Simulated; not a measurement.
# Vibrational modes of BiTeI

BiTeI (space group P3m1, No. 156). The arrows show how the atoms move in three of the vibrations at the zone centre; half a period later all arrows turn round. Modes computed with PBEsol by linear response (a plane-wave cutoff of 1120 eV and 9 × 9 × 4 k-points), at the computed lattice constants.

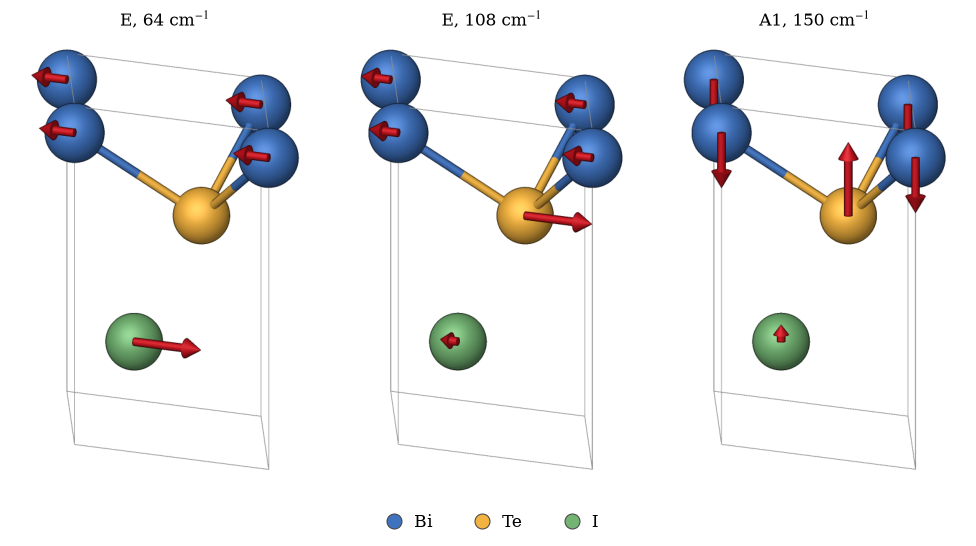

- The E mode at 64 cm⁻¹ is twofold, so the motion can also point elsewhere; in it I has 68 % of the kinetic energy.
- The E mode at 108 cm⁻¹ is twofold, so the motion can also point elsewhere; in it Te has 71 % of the kinetic energy.
- The A1 mode at 150 cm⁻¹: Te has 51 % of the kinetic energy.

Its layers are held together partly by dispersion forces, which PBEsol leaves out, so spacings and soft modes between them are uncertain.

Measured cost: 2.5 min on 8 threads of Arm Neoverse N1, shared host (DFPT phonons, PBEsol, BiTeI, 3 atoms, k-mesh 9×9×4, cutoff 1120 eV).
